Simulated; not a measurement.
## Field-gradient calculation, with input and output: La$_{2}$Rh$_{9}$B$_{6}$ (part 1 of 2)

System: La$_{2}$Rh$_{9}$B$_{6}$ (P6/mmm, 17 atoms in the cell).
Method: DFT, PBE, plane waves, PAW, no spin polarisation.

The structure derives from a Materials Project entry. Figures and captions count atoms from 1; the log counts them from 0 in places.

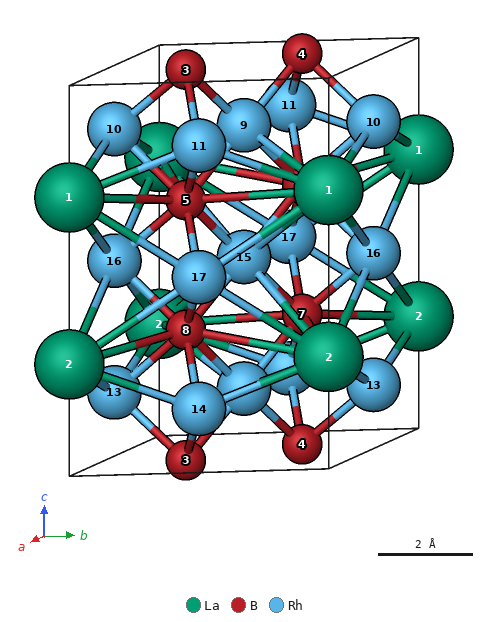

*The structure (ball-and-stick view of the cell of the calculation, seen slightly off an axis; atoms are numbered from 1 in the order of the input).*

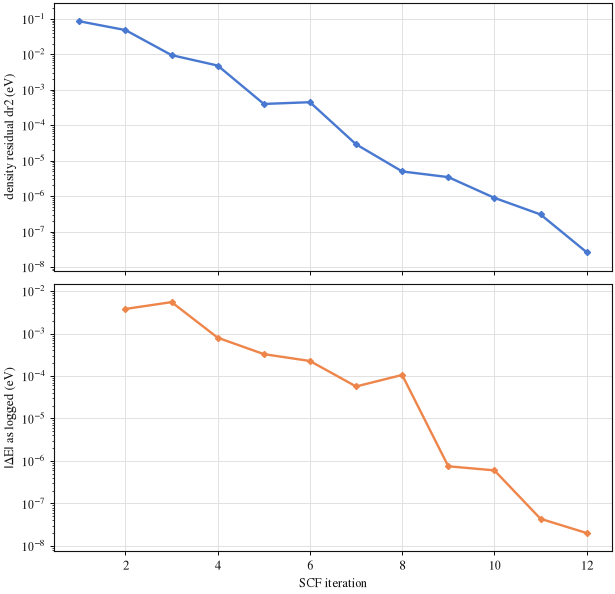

*Convergence of the self-consistent field: density residual dr2 and size of the energy change against the SCF iteration.*

The residual falls almost steadily, with no more than small rises.

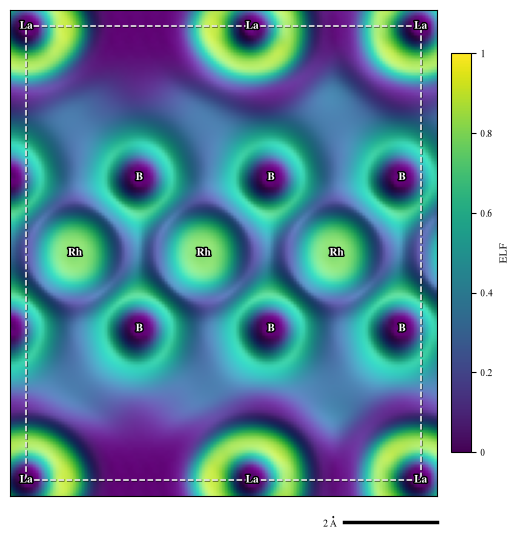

*Electron localisation function on the (110) plane of the conventional cell.*

The section cuts through La, B and Rh sites. B–Rh (2.14 Å): the ELF is about 0.30 at the midpoint. La–B (3.29 Å): the ELF is about 0.10 at the midpoint (no shared pair; the contact is polar). B–Rh (2.16 Å): the ELF is about 0.30 at the midpoint. The strong features right at La and Rh lie inside the PAW spheres (semicore, d or f shells) and say nothing about bonding. The fields are those of the smooth PAW valence density.

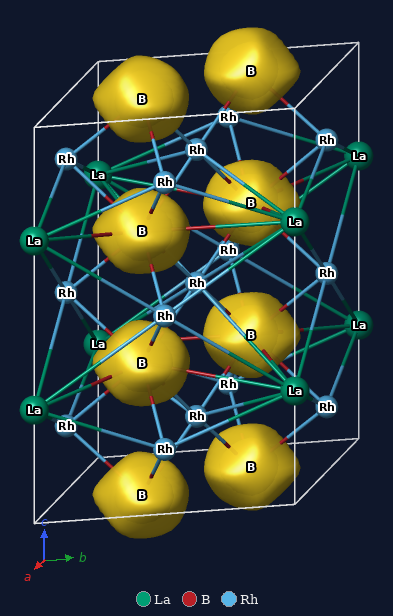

*Isosurface of the ELF at 0.55 (yellow), seen slightly off an axis. Core shells and regions of very low density are left out. Sticks mark near contacts. The outline is the cell set on symmetry axes.*

Along the contacts the grid gives the following. B–Rh (2.14 Å): the ELF is about 0.30 at the midpoint. La–Rh (3.02 Å): the ELF is about 0.15 at the midpoint; no localised pair between them.

The input and output of the run follow.

## Input
```yaml
crystal:
  lattice:
    - [5.6573306249, 0.0, 0.0]
    - [-2.8286653125, 4.8993920388, 0.0]
    - [0.0, 0.0, 8.5167369]
  atoms:
    - { symbol: La, position: [0.0, 0.0, 0.71357537] }
    - { symbol: La, position: [0.0, 0.0, 0.28642463] }
    - { symbol: B, position: [0.6666666667, 0.3333333333, 0.0] }
    - { symbol: B, position: [0.3333333333, 0.6666666667, 0.0] }
    - { symbol: B, position: [0.6666666667, 0.3333333333, 0.66601752] }
    - { symbol: B, position: [0.3333333333, 0.6666666667, 0.66601752] }
    - { symbol: B, position: [0.3333333333, 0.6666666667, 0.33398248] }
    - { symbol: B, position: [0.6666666667, 0.3333333333, 0.33398248] }
    - { symbol: Rh, position: [0.5, 0.5, 0.83689245] }
    - { symbol: Rh, position: [0.5, 0.0, 0.83689245] }
    - { symbol: Rh, position: [0.0, 0.5, 0.83689245] }
    - { symbol: Rh, position: [0.5, 0.5, 0.16310755] }
    - { symbol: Rh, position: [0.5, 0.0, 0.16310755] }
    - { symbol: Rh, position: [0.0, 0.5, 0.16310755] }
    - { symbol: Rh, position: [0.5, 0.5, 0.5] }
    - { symbol: Rh, position: [0.5, 0.0, 0.5] }
    - { symbol: Rh, position: [0.0, 0.5, 0.5] }
kpoints:
  mp_grid: { grid: [7, 7, 4], shift: [0.5, 0.5, 0.5] }
scf:
  occupations: { method: fermi_dirac, width: 0.05 }
  mixing: { algorithm: broyden, beta: 0.1, ndim: 8 }
  lower_state_search: "off"
hamiltonian:
  xc: pbe
  pseudopotentials: { kind: paw }
output:
  forces: true
  stress: true
  populations: true
  efg:
    quadrupole_moments_barn: { La: 0.206, B: 0.04059 }
    contact_densities: true
  write_density: true
  write_potential: true
  elf: true
  volumetric_format: npy
```

Launched with:
```bash
dft run input.yaml --threads 2 --pin off --max-ram 5120MiB --backend cpu --events-out ev --progress --plain --runs-dir out
```

## What the program printed
```
Warning: crystal.symmetry: narrowed to the stabiliser of the k-point mesh — unitary ops 24 → 8; excluded 16 operations that carry a point of the 7×7×4 mesh (shift [0.5, 0.5, 0.5]) off the mesh (the run samples exactly the mesh kpoints.mp_grid names, as under crystal.symmetry.detect: false, and its converged state has the mesh's symmetry, not the crystal's; ε∞, the Born charges and the force constants of a linear response (`dielectric:` by the response, `phonons.method: dfpt`) are averaged over those of the crystal's operations that the state keeps within a tolerance, where `mesh_tensors`, `unaveraged_element` or `gamma_mean_max_change_ev_ang2` stands beside them; a row that `dielectric.field_direction` solves alone is averaged likewise, with nothing beside; a Γ-centred mesh of equal divisions is mapped onto itself by every operation and keeps the whole group, as does a half-shifted one under kpoints.further_shifts: images)
La: projections on atomic orbitals take those of the free atom [Kr 4d10] 4f0 5s2 5p6 5d1 6s2, of charge +0.00 (hamiltonian.pseudopotentials.projection_atoms); the dataset's partial waves leave at most 1.9e-5 of an orbital's norm unspanned inside its sphere
Rh, La: output.efg is read without spin–orbit coupling, which moves field gradients at and beside such atoms by some per cent and up to a factor of two; PAW files take it under magnetization.noncollinear and magnetization.spin_orbit
Engine: dft, x86_64-unknown-linux-gnu
Pseudopotentials: kind: paw
Pseudopotential: La, paw, valence charge 11, recommended cutoff 420 eV (normal), La.paw
Pseudopotential: B, paw, valence charge 3, recommended cutoff 420 eV (normal), B.paw
Pseudopotential: Rh, paw, valence charge 17, recommended cutoff 420 eV (normal), Rh.paw
Functional definition: PBE
  parameter kappa = 0.804
  parameter beta = 0.06672455060314922
  exchange = pbe_x(kappa = kappa, mu = beta*pi^2/3)
  correlation = pbe_c(beta = beta)
Crystal: 17 atoms, lattice volume = 236.062 Å³
Basis set: ecut = 420 eV, 4625 PW (Γ), exchange–correlation on 80×80×120 points (8 copies of the dense FFT grid, shifted against one another)
Bands: 116, of which v1, the nominal top of the filled ones, is band 97 counted from 1 (96 counted from 0)
Symmetry: 8 space group operations
k-points: 32 of 196
Non-local potential: La, projectors of the file, l = 0: 3, l = 1: 2, l = 2: 2, l = 3: 3
Non-local potential: B, projectors of the file, l = 0: 2, l = 1: 2, l = 2: 1
Non-local potential: Rh, projectors of the file, l = 0: 3, l = 1: 2, l = 2: 2, l = 3: 1
PAW form: soft (Blöchl's): semilocal exchange-correlation on the pseudo side does not see the compensation charge
PAW one-centre angular grid: La, 590 points (default); XC on 64 Gauss nodes
PAW one-centre angular grid: B, 110 points (default); XC on 64 Gauss nodes
PAW one-centre angular grid: Rh, 590 points (default); XC on 64 Gauss nodes
Initial density: superposition of atomic densities (neutral atoms: chi_scale 0, normalization atom), corrected by the library's trained network
Initial wavefunctions: pseudopotential atomic-orbital guess
Functional: x = pbe(κ = 0.804, μ = 0.2195149727645171), c = pbe(β = 0.06672455060314922)
SCF iter   1: F=—  HF=-71072.691939 eV  |F-HF|=—  |Δ(HF+E_count)|=         —  Δρ=6.72e-3  dr2=8.58e-2  ethr=1.77e-3  ⟨swp⟩=5.5  Hψ=12971  notcnv=0  defer=10
preconditioner: auto → LDOS  [metal: Δε(μ)=0.028 eV  Ē_g=7.024 eV  σ=0.050 eV  W_gap=0.14  n_scr=72 (ndim 8)  ℏωp=26.1 eV  f_vac=0.023  D(μ)=3.66/eV (n_scr^D=22)  β=0.1 kept]
SCF iter   2: F=—  HF=-71072.688139 eV  |F-HF|=—  |Δ(HF+E_count)|=   3.80e-3  Δρ=5.36e-3  dr2=4.84e-2  ethr=4.45e-5  ⟨swp⟩=2.0  Hψ=5655  notcnv=0  defer=61  κ⁻¹=1.0e0(r=1)
SCF iter   3: F=—  HF=-71072.682637 eV  |F-HF|=—  |Δ(HF+E_count)|=   5.50e-3  Δρ=2.81e-3  dr2=9.50e-3  ethr=2.51e-5  ⟨swp⟩=2.0  Hψ=4680  notcnv=0  defer=61  κ⁻¹=6.9e-3(r=2)
SCF iter   4: F=—  HF=-71072.683435 eV  |F-HF|=—  |Δ(HF+E_count)|=   7.98e-4  Δρ=1.55e-3  dr2=4.83e-3  ethr=4.92e-6  ⟨swp⟩=2.0  Hψ=5587  notcnv=0  defer=61  κ⁻¹=1.4e-3(r=3)
SCF iter   5: F=—  HF=-71072.683107 eV  |F-HF|=—  |Δ(HF+E_count)|=   3.28e-4  Δρ=6.11e-4  dr2=3.99e-4  ethr=2.51e-6  ⟨swp⟩=2.0  Hψ=5004  notcnv=0  defer=61  κ⁻¹=1.2e-4(r=4)
SCF iter   6: F=—  HF=-71072.683333 eV  |F-HF|=—  |Δ(HF+E_count)|=   2.26e-4  Δρ=4.99e-4  dr2=4.47e-4  ethr=2.07e-7  ⟨swp⟩=2.0  Hψ=5850  notcnv=0  defer=61  κ⁻¹=3.1e-5(r=5)
SCF iter   7: F=—  HF=-71072.683276 eV  |F-HF|=—  |Δ(HF+E_count)|=   5.68e-5  Δρ=1.04e-4  dr2=2.90e-5  ethr=2.07e-7  ⟨swp⟩=2.0  Hψ=5315  notcnv=0  defer=61  κ⁻¹=1.4e-5(r=6)
SCF iter   8: F=—  HF=-71072.683382 eV  |F-HF|=—  |Δ(HF+E_count)|=   1.06e-4  Δρ=5.54e-5  dr2=4.97e-6  ethr=1.50e-8  ⟨swp⟩=2.0  Hψ=6347  notcnv=0  defer=275  κ⁻¹=1.3e-6(r=7)
SCF iter   9: F=—  HF=-71072.683383 eV  |F-HF|=—  |Δ(HF+E_count)|=   7.49e-7  Δρ=4.65e-5  dr2=3.44e-6  ethr=2.58e-9  ⟨swp⟩=1.6  Hψ=3511  notcnv=0  defer=275  κ⁻¹=1.0e-6(r=8)
SCF iter  10: F=—  HF=-71072.683383 eV  |F-HF|=—  |Δ(HF+E_count)|=   6.01e-7  Δρ=1.97e-5  dr2=8.94e-7  ethr=1.78e-9  ⟨swp⟩=2.0  Hψ=5524  notcnv=0  defer=275  κ⁻¹=1.6e-8(r=8)
SCF iter  11: F=—  HF=-71072.683383 eV  |F-HF|=—  |Δ(HF+E_count)|=   4.35e-8  Δρ=9.94e-6  dr2=3.04e-7  ethr=4.63e-10  ⟨swp⟩=2.1  Hψ=5278  notcnv=0  defer=275  κ⁻¹=2.0e-8(r=8)
SCF iter  12: F=-71072.683383 eV  HF=-71072.683383 eV  |F-HF|=7.29e-9  |Δ(HF+E_count)|=   2.01e-8  Δρ=4.50e-6  dr2=2.62e-8  ethr=5.18e-11  ⟨swp⟩=13.9  Hψ=29283  notcnv=0
SCF 1 converged in 12 iterations: F = -71072.683383 eV  dr2 = 2.62e-8
  greatest PAW one-centre occupation: 1.000 electrons in one spin orbital (limit 2), on the Rh atom at site 14 (counted from 0), in its partial waves of l = 0
SCF converged after 12 iterations
Stability not checked: this state was not tested for a lower state beside it, because the mixer in use, unlike msr1, does not test its closes by its own steps (another_mixer; see scf.mixing.algorithm and scf.lower_state_search)
Free energy (F): -71072.683383 eV
Harris-Foulkes:  -71072.683383 eV  (|F-HF|=7.29e-9)
Internal energy: -71072.652234 eV  (E = F + TS)
E sigma→0 (E₀):  -71072.667809 eV
Entropy (-TS):   -0.031149 eV (-1.832 meV/atom)
Fermi energy:    16.967996 eV
--- Per-component energies (eV) ---
  E_band       = -1387.517888
  E_kinetic    = 5845.320033
  E_local      = -20669.010901  (includes V_loc(G=0)·N_el)
  E_nonlocal   = 3453.534694
  E_hartree    = 7806.306801
  E_xc         = -2475.338409
  E_vxc        = -3040.405958  (∫ρ·V_xc dr)
  E_paw        = -43590.593387  (= ΣΔE_a)
  E_vpaw       = -2589.571855  (= ΣTr[D̂ρ^β])
  E_aug_tail   = 0.007770  (compensation charges beyond the density's cutoff)
  E_ewald      = -21442.878836
  E_smearing   = -0.031149  (= −TS)
  E_closure    = -0.000000  (closes the sum)
  Σ components = -71072.683383   (vs F -71072.683383, Δ=0.00e0)
--- Forces (eV/Å), atoms counted from 1 ---
  atom   1  La     0.00000000     0.00000000    -0.04713527
  atom   2  La     0.00000000    -0.00000000     0.04713527
  atom   3  B     -0.01051986     0.00607364     0.00000000
  atom   4  B      0.01051986    -0.00607364     0.00000000
  atom   5  B     -0.01117913     0.00645428     0.05670703
  atom   6  B      0.01117913    -0.00645428     0.05670703
  atom   7  B      0.01117913    -0.00645428    -0.05670703
  atom   8  B     -0.01117913     0.00645428    -0.05670703
  atom   9  Rh     0.00000000     0.00000000    -0.01333798
  atom  10  Rh    -0.00000000     0.00000000    -0.00932511
  atom  11  Rh     0.00000000     0.00000000    -0.00932511
  atom  12  Rh     0.00000000     0.00000000     0.01333798
  atom  13  Rh    -0.00000000     0.00000000     0.00932511
  atom  14  Rh     0.00000000     0.00000000     0.00932511
  atom  15  Rh     0.00000000     0.00000000     0.00000000
  atom  16  Rh     0.00000000     0.00000000     0.00000000
  atom  17  Rh     0.00000000     0.00000000     0.00000000
  max |Σ_I F_I| component: 2.78e-17 eV/Å
--- Stress (GPa, compression-positive) ---
        2.639729      -0.024016       0.000000
       -0.024016       2.611997       0.000000
        0.000000       0.000000       2.635944
  P = ⅓ Tr σ = 2.6292 GPa (26.292 kbar)
```

Timing: the run behind this (17 atoms in its input) took 1.9 min of wall time on 2 threads of Intel Xeon at 2.5 GHz (Skylake/Cascade Lake), with a peak memory of 1.1 GiB. The host was shared, and the program was a development build.
